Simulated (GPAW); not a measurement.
# MgS with and without local fields

Niningerite (MgS) in the cubic space group Fm3̄m; a = 5.203 Å. GPAW computed the response with PBE, with local fields in the random-phase approximation (RPA), on a mesh of 12 × 12 × 12 k-points, with Lorentzian lines of 0.30 eV full width, widened afterwards by a Gaussian of 0.42 eV to dampen the ripples of the k-mesh.

The dashed curve comes from the same bands and matrix elements, but takes the inner field as uniform.

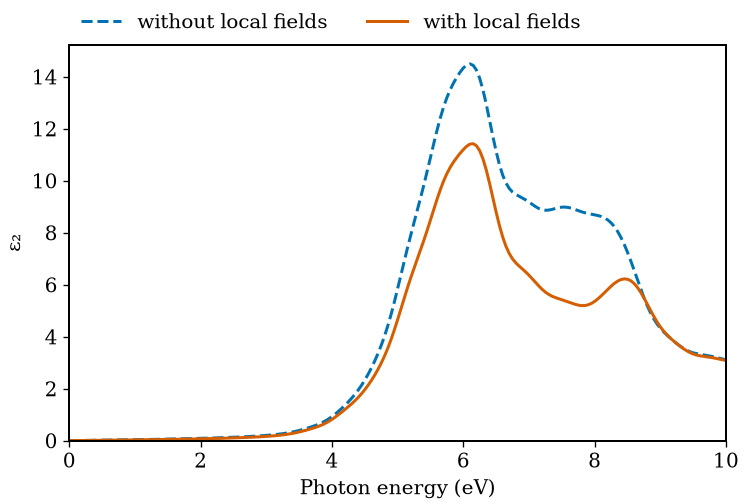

Local fields take the electrons' dielectric constant ε∞ from 5.85 to 5.01, a change of −14.4 %. Over the range shown they shrink the area under ε₂ by 23 %. The tallest peak of ε₂ stays near 6.2 eV while its height goes from 14.5 to 11.4.

Weak waves in the curves can still stem from the k-mesh. The attraction between electron and hole is left out; it would move strength to lower energies. The smallest gap of all, 2.79 eV on the mesh, is indirect; the weak absorption that sets in there needs phonons and is missing here. PBE as a rule gives too small gaps, so direct absorption probably starts at a higher energy in the real crystal.

Wall times in the study that this comes from, which may hold more runs than are used here (GPAW, PBE, MgS, 2 atoms, cutoff 500 eV), all on 1 thread of Arm Neoverse V1, shared host:

| run | k-mesh | local-field cutoff | wall time |
| --- | --- | --- | --- |
| SCF | 7×7×7 | – | 4.8 s |
| states at fixed density | 12×12×12 | – | 29 s |
| dielectric function | 12×12×12 | 50 eV | 6.5 s |

Each time is that of one step. Some steps read the files of earlier runs, which need not all be listed here.
